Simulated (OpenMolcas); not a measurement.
## Multiconfigurational calculation for Ni²⁺

Ni²⁺, among 2 point charges of −1.5 e at 2.1 Å, linear (D∞h), whose field is part of the energies. Computed at this level: state-averaged CASSCF, active space 8 electrons in the shell 3d, basis ANO-RCC-VDZP, DKH2 scalar Hamiltonian, spin-orbit coupling by RASSI with atomic mean-field integrals (OpenMolcas).

### The input
```
&GATEWAY
Coord
1

Ni 0.0 0.0 0.0
Basis=ANO-RCC-VDZP
Group=XYZ
NoMove
AngMom=0.0 0.0 0.0
AMFI
XField
1 Angstrom 0
0.000000 0.000000 2.100000 -1.500000
&SEWARD
&RASSCF
FileOrb=start.orb
Symmetry=1
Spin=3
nActEl=8 0 0
Inactive=3 6
Ras2=5 0
CIRoot=10 10 1
SDav=10
CIMx=300
Iter=120 100
PrWF=0.3
OrbListing=Nothing
MaxOrb=0
>>> COPY $Project.JobIph JOB001
&RASSCF
FileOrb=start.orb
Symmetry=1
Spin=1
nActEl=8 0 0
Inactive=3 6
Ras2=5 0
CIRoot=15 15 1
SDav=15
CIMx=300
Iter=120 100
PrWF=0.3
OrbListing=Nothing
MaxOrb=0
>>> COPY $Project.JobIph JOB002
&RASSI
NrOfJobIphs=2 10 15
1 2 3 4 5 6 7 8 9 10
1 2 3 4 5 6 7 8 9 10 11 12 13 14 15
IphNames
JOB001
JOB002
EJob
SpinOrbit
DIPRint=1.0
SOCoupling=1000.0
Subsets=2
Property=9
'ANGMOM' 1 'ANGMOM' 2 'ANGMOM' 3 'MLTPL  1' 1 'MLTPL  1' 2 'MLTPL  1' 3
'AMFI' 1 'AMFI' 2 'AMFI' 3
SOProperty=3
'ANGMOM' 1 'ANGMOM' 2 'ANGMOM' 3
```

The file start.orb holds starting orbitals from an earlier step. A driver script formed the levels outside the program, from RASSI's spin-orbit matrix and the active-space energies, averaged over the components of each term or state.

Run as:
```bash
OMP_NUM_THREADS=1 MOLCAS_MEM=1689 MOLCAS_PROJECT=a pymolcas a.inp > a.log  # once for each step of the input, in one work folder
```

### Log (extracts)
```
--- SEWARD ---
Basis set label: NI.ANO-RCC...5S4P2D1F.

      Electronic valence basis set:
      ------------------
      Associated Effective Charge  28.000000 au
      Associated Actual Charge     28.000000 au
      Nuclear Model: Point charge

      Shell  nPrim  nBasis  Cartesian Spherical Contaminant
         s      21       5        X
         p      15       4        X
         d      10       2                 X
         f       6       1                 X
                  Relativistic Douglas-Kroll-Hess integrals:
                    - DKH order of Hamiltonian: 2
                    - DKH order of Properties : 0
                  Atomic mean-field integrals
--- RASSCF ---
Wave function specifications:
      -----------------------------

      Number of closed shell electrons          18
      Number of electrons in active shells       8
      Max number of holes in RAS1 space          0
      Max nr of electrons in RAS3 space          0
      Number of inactive orbitals                9
      Number of active orbitals                  5
      Number of secondary orbitals              20
      Spin quantum number                      1.0
      State symmetry                             1
Orbital specifications:
      -----------------------

      Symmetry species                           1   2
                                                ag  au
      Frozen orbitals                            0   0
      Inactive orbitals                          3   6
      Active orbitals                            5   0
      RAS1 orbitals                              0   0
      RAS2 orbitals                              5   0
      RAS3 orbitals                              0   0
      Secondary orbitals                         7  13
      Deleted orbitals                           0   0
      Number of basis functions                 15  19
      Number of CSFs                            10
      Number of root(s) required                10
      Iter CI   SX   CI       RASSCF       Energy    max ROT     max BLB   max BLB  Level Ln srch  Step   QN
          iter iter root      energy       change     param      element    value   shift minimum  type update
 Nr of preliminary CI iterations:   1
      Total energies have been shifted. Add                -1000.00 au
        1   1    6    0  -519.58705368    0.00E+00  -9.55E-02    6  13 1  3.60E-01*  0.00   0.00    SX    NO
        2   1    7    0  -519.61601819   -2.90E-02* -7.32E-02    5  11 2  2.89E-01*  0.04   0.00    SX    NO
        3   1    6    0  -519.62307583   -7.06E-03*  6.81E-02    6  12 2 -2.52E-01*  0.00   0.00    SX    NO
        4   1    6    0  -519.63060616   -7.53E-03*  6.50E-02    5  11 2  2.36E-01*  0.02   0.00    SX    NO
        5   1    6    0  -519.63165864   -1.05E-03* -2.79E-02    6  12 2 -2.29E-01*  0.00   0.51    LS   YES
        6   1    6    0  -519.67333936   -4.17E-02* -4.82E-03    7  14 1  2.84E-02*  0.00   1.15    QN   YES
        7   1    5    0  -519.67406565   -7.26E-04* -1.51E-03    6  13 1 -2.54E-03*  0.00   0.93    QN   YES
        8   1    4    0  -519.67407360   -7.94E-06* -6.32E-04    6   9 1  4.81E-04*  0.00   1.14    QN   YES
        9   1    4    0  -519.67407413   -5.39E-07*  1.84E-04    5  12 1  1.24E-04*  0.00   1.28    QN   YES
       10   1    3    0  -519.67407418   -4.35E-08*  3.42E-06    8  15 1  1.78E-05   0.00   1.04    QN   YES
       11   1    3    0  -519.67407418   -2.51E-10   8.47E-07    6  13 1 -1.44E-06   0.00   1.09    QN   YES
      Convergence after 11 iterations
       12   1    3    0  -519.67407418   -5.00E-12   8.47E-07    6  13 1 -4.41E-07   0.00   1.09    QN   YES
      Natural orbitals and occupation numbers for root  1
      sym 1:   2.000000   1.910353   1.089647   1.089647   1.910353
      Natural orbitals and occupation numbers for root  2
      sym 1:   2.000000   1.199971   1.199971   1.800029   1.800029
      Natural orbitals and occupation numbers for root  3
      sym 1:   2.000000   1.199971   1.800029   1.199971   1.800029
::    RASSCF root number  1 Total energy:  -1519.70894317
::    RASSCF root number  2 Total energy:  -1519.70891105
::    RASSCF root number  3 Total energy:  -1519.70891105
::    RASSCF root number  4 Total energy:  -1519.70222567
::    RASSCF root number  5 Total energy:  -1519.70222567
::    RASSCF root number  6 Total energy:  -1519.69114871
::    RASSCF root number  7 Total energy:  -1519.69114871
::    RASSCF root number  8 Total energy:  -1519.62069860
::    RASSCF root number  9 Total energy:  -1519.62069860
::    RASSCF root number 10 Total energy:  -1519.58583055
--- RASSCF ---
Wave function specifications:
      -----------------------------

      Number of closed shell electrons          18
      Number of electrons in active shells       8
      Max number of holes in RAS1 space          0
      Max nr of electrons in RAS3 space          0
      Number of inactive orbitals                9
      Number of active orbitals                  5
      Number of secondary orbitals              20
      Spin quantum number                      0.0
      State symmetry                             1
Orbital specifications:
      -----------------------

      Symmetry species                           1   2
                                                ag  au
      Frozen orbitals                            0   0
      Inactive orbitals                          3   6
      Active orbitals                            5   0
      RAS1 orbitals                              0   0
      RAS2 orbitals                              5   0
      RAS3 orbitals                              0   0
      Secondary orbitals                         7  13
      Deleted orbitals                           0   0
      Number of basis functions                 15  19
      Number of CSFs                            15
      Number of root(s) required                15
      Iter CI   SX   CI       RASSCF       Energy    max ROT     max BLB   max BLB  Level Ln srch  Step   QN
          iter iter root      energy       change     param      element    value   shift minimum  type update
 Nr of preliminary CI iterations:   1
      Total energies have been shifted. Add                -1000.00 au
        1   1    5    0  -519.58948769    0.00E+00   2.65E-03    8  15 1 -8.42E-03*  0.00   0.00    SX    NO
        2   1    6    0  -519.58953165   -4.40E-05* -2.34E-03    6  12 2 -1.21E-02*  0.00   0.00    SX    NO
        3   1    6    0  -519.58952596    5.69E-06* -2.46E-03    5  10 2  1.07E-02*  0.00   0.00    SX    NO
        4   1    6    0  -519.58951743    8.53E-06*  2.57E-03    6  12 2 -1.15E-02*  0.00   0.00    SX    NO
        5   1    6    0  -519.58950887    8.57E-06* -1.85E-03    6  12 2  1.19E-02*  0.00   0.49    SX   YES
        6   1    5    0  -519.58960540   -9.65E-05* -5.39E-04    6  12 2 -4.91E-03*  0.00   0.71    QN   YES
        7   1    4    0  -519.58962531   -1.99E-05* -3.49E-06    6  12 2 -2.56E-05   0.00   1.01    QN   YES
        8   1    3    0  -519.58962531   -6.56E-10   1.52E-06    5   9 1 -1.42E-06   0.00   1.03    QN   YES
      Convergence after  8 iterations
        9   1    3    0  -519.58962531   -9.32E-12   1.52E-06    5   9 1 -5.90E-07   0.00   1.03    QN   YES
      Natural orbitals and occupation numbers for root  1
      sym 1:   2.000000   1.429221   1.429221   1.570779   1.570779
      Natural orbitals and occupation numbers for root  2
      sym 1:   1.570779   1.429221   1.429221   1.570779   2.000000
      Natural orbitals and occupation numbers for root  3
      sym 1:   1.777469   1.999421   1.999421   0.446220   1.777469
::    RASSCF root number  1 Total energy:  -1519.63650198
::    RASSCF root number  2 Total energy:  -1519.63650198
::    RASSCF root number  3 Total energy:  -1519.63402433
::    RASSCF root number  4 Total energy:  -1519.62984129
::    RASSCF root number  5 Total energy:  -1519.62984129
::    RASSCF root number  6 Total energy:  -1519.60209344
::    RASSCF root number  7 Total energy:  -1519.60116751
::    RASSCF root number  8 Total energy:  -1519.60116751
::    RASSCF root number  9 Total energy:  -1519.59514599
::    RASSCF root number 10 Total energy:  -1519.59514599
::    RASSCF root number 11 Total energy:  -1519.57797140
::    RASSCF root number 12 Total energy:  -1519.57797140
::    RASSCF root number 13 Total energy:  -1519.55474840
::    RASSCF root number 14 Total energy:  -1519.55474840
::    RASSCF root number 15 Total energy:  -1519.41750870
--- RASSI ---
SPIN-FREE ENERGIES:
  (Shifted by EMIN (a.u.) =      -1519.7089431660)

 SF State       Relative EMIN(au)   Rel lowest level(eV)    D:o, cm**(-1)      L_eff

     1             0.0000000000        0.0000000000              0.0000         3.0
     2             0.0000321201        0.0008740317              7.0495         2.9
     3             0.0000321201        0.0008740317              7.0495         2.9
     4             0.0067174980        0.1827924333           1474.3204         3.0
     5             0.0067174980        0.1827924333           1474.3204         3.0
     6             0.0177944529        0.4842117317           3905.4310         3.0
     7             0.0177944529        0.4842117317           3905.4310         3.0
    11             0.0724411821        1.9712249858          15899.0017         2.1
    12             0.0724411821        1.9712249858          15899.0017         2.1
    13             0.0749188398        2.0386454875          16442.7848         2.7
    14             0.0791018789        2.1524717803          17360.8557         2.5
    15             0.0791018789        2.1524717803          17360.8557         2.5
     8             0.0882445612        2.4012568398          19367.4425         1.1
     9             0.0882445612        2.4012568398          19367.4425         1.1
    16             0.1068497237        2.9075291020          23450.8037         3.5
    17             0.1077756608        2.9327251337          23654.0234         3.6
    18             0.1077756608        2.9327251337          23654.0234         3.6
    19             0.1137971785        3.0965789785          24975.5938         4.0
    20             0.1137971785        3.0965789785          24975.5938         4.0
    10             0.1231126121        3.3500648399          27020.0952         1.1
    21             0.1309717630        3.5639232293          28744.9794         4.0
    22             0.1309717630        3.5639232293          28744.9794         4.0
    23             0.1541947613        4.1958532057          33841.8384         4.0
    24             0.1541947613        4.1958532057          33841.8384         4.0
    25             0.2914344631        7.9303357421          63962.4714         0.1
     Dipole printing threshold changed to   1.00000000E+00
Eigenvalues of complex Hamiltonian:
   -----------------------------------
  (Shifted by EMIN (a.u.) =      -1519.7089431660)

 SO State       Relative EMIN(au)   Rel lowest level(eV)    D:o, cm**(-1)     J-value

     1            -0.0047390129        0.0000000000              0.0000         3.9
     2            -0.0043164790        0.0114977329             92.7355         3.8
     3            -0.0043164790        0.0114977329             92.7355         3.8
     4            -0.0029021850        0.0499826344            403.1371         3.3
     5            -0.0029021850        0.0499826344            403.1371         3.3
     6             0.0015798245        0.1719443258           1386.8245         2.9
     7             0.0029667650        0.2096848999           1691.2228         2.6
     8             0.0029667650        0.2096848999           1691.2228         2.6
     9             0.0030545164        0.2120727357           1710.4820         2.7
    10             0.0030545164        0.2120727357           1710.4820         2.7
    11             0.0058736588        0.2887855083           2329.2122         1.9
    12             0.0074403816        0.3314182067           2673.0681         2.4
    13             0.0074403816        0.3314182067           2673.0681         2.4
    14             0.0107748144        0.4221527464           3404.8915         2.1
    15             0.0107748144        0.4221527464           3404.8915         2.1
    16             0.0130637349        0.4844374458           3907.2515         1.6
    17             0.0130637349        0.4844374458           3907.2515         1.6
    18             0.0183034570        0.6270175478           5057.2376         1.5
    19             0.0183034570        0.6270175478           5057.2376         1.5
    20             0.0225312772        0.7420623977           5985.1369         1.3
    21             0.0225312772        0.7420623977           5985.1369         1.3
    22             0.0717982269        2.0826843954          16797.9825         1.1
    23             0.0717982269        2.0826843954          16797.9825         1.1
    24             0.0747667420        2.1634618062          17449.4963         2.6
    25             0.0782157585        2.2573143254          18206.4679         2.3
    26             0.0782157585        2.2573143254          18206.4679         2.3
    27             0.0878248552        2.5187911660          20315.4208         1.1
    28             0.0878248552        2.5187911660          20315.4208         1.1
    29             0.0890003378        2.5507776787          20573.4094         1.7
    30             0.0890003378        2.5507776787          20573.4094         1.7
    31             0.0896039810        2.5672036477          20705.8938         1.4
    32             0.0897735566        2.5718180334          20743.1113         1.1
    33             0.1068976691        3.0377888725          24501.4196         3.5
    34             0.1079699296        3.0669665666          24736.7536         3.5
    35             0.1079699296        3.0669665666          24736.7536         3.5
    36             0.1139196519        3.2288667602          26042.5667         3.5
    37             0.1139196519        3.2288667602          26042.5667         3.5
    38             0.1234499047        3.4881981489          28134.2154         1.3
    39             0.1234499047        3.4881981489          28134.2154         1.3
    40             0.1235182716        3.4900585061          28149.2202         1.6
    41             0.1310490408        3.6949811756          29802.0330         2.8
Weights of the five most important spin-orbit-free states for each spin-orbit state.

 SO State  Total energy (au)           Spin-free states, spin, and weights
 -------------------------------------------------------------------------------------------------------
    1        -0.004739       1 1.0  0.5657    3 1.0  0.2165    2 1.0  0.2165   13 0.0  0.0009   16 0.0  0.0004
    2        -0.004316       1 1.0  0.4335    3 1.0  0.3763    2 1.0  0.1557    5 1.0  0.0168    4 1.0  0.0168
    3        -0.004316       1 1.0  0.4335    2 1.0  0.3763    3 1.0  0.1557    5 1.0  0.0168    4 1.0  0.0168
    4        -0.002902       2 1.0  0.4378    3 1.0  0.4378    5 1.0  0.0647    4 1.0  0.0571    7 1.0  0.0009
    5        -0.002902       2 1.0  0.4378    3 1.0  0.4378    4 1.0  0.0647    5 1.0  0.0571    7 1.0  0.0009
    6         0.001580       3 1.0  0.5000    2 1.0  0.5000    8 1.0  0.0000    9 1.0  0.0000    1 1.0  0.0000
    7         0.002967       1 1.0  0.5550    3 1.0  0.3571    5 1.0  0.0422    4 1.0  0.0422    2 1.0  0.0028
    8         0.002967       1 1.0  0.5550    2 1.0  0.3571    5 1.0  0.0422    4 1.0  0.0422    3 1.0  0.0028
    9         0.003055       4 1.0  0.4825    5 1.0  0.4825    7 1.0  0.0173    6 1.0  0.0173   22 0.0  0.0003
   10         0.003055       4 1.0  0.4825    5 1.0  0.4825    6 1.0  0.0173    7 1.0  0.0173   21 0.0  0.0003
   11         0.005874       1 1.0  0.4328    3 1.0  0.2814    2 1.0  0.2814   13 0.0  0.0036   16 0.0  0.0007
   12         0.007440       5 1.0  0.8491    3 1.0  0.0615    2 1.0  0.0615    7 1.0  0.0129    6 1.0  0.0129
```

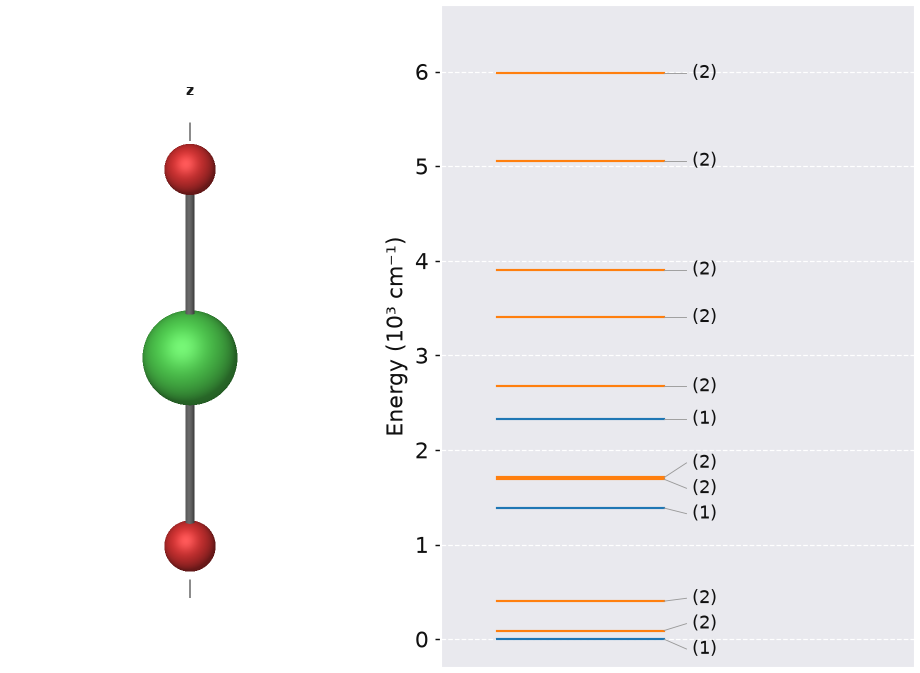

Fig. 1: Ni²⁺ (3d⁸) among 2 point charges of −1.5 e at 2.1 Å, arranged as: linear (D∞h), with its levels. Labels give the representation in O, Td, D4 or D3 as the site allows (double group for half-integer spin) where it could be assigned and, in brackets, the degeneracy; spin-free states, where drawn, share the zero of the spin-orbit levels. The ground level is non-degenerate, 100 % from states of spin multiplicity 3. The next level lies at 93 cm⁻¹.

### Summary

- outcome: converged
- energy of the lowest spin-free term: −1519.70894 hartree
- energy of the lowest spin-orbit level: −1519.71368 hartree
- largest spread among components of a term: 0.0 cm⁻¹
- hardware: 1 thread of Intel Xeon @ 2.50GHz (Skylake/Cascade Lake), 64 GiB of memory available, shared host
- wall time: 6.7 s

### Notes

Without dynamic correlation the splittings between terms come out too large, often by 20 to 50 %. Caveats: point charges lack covalency, field too small at true ligand charges.
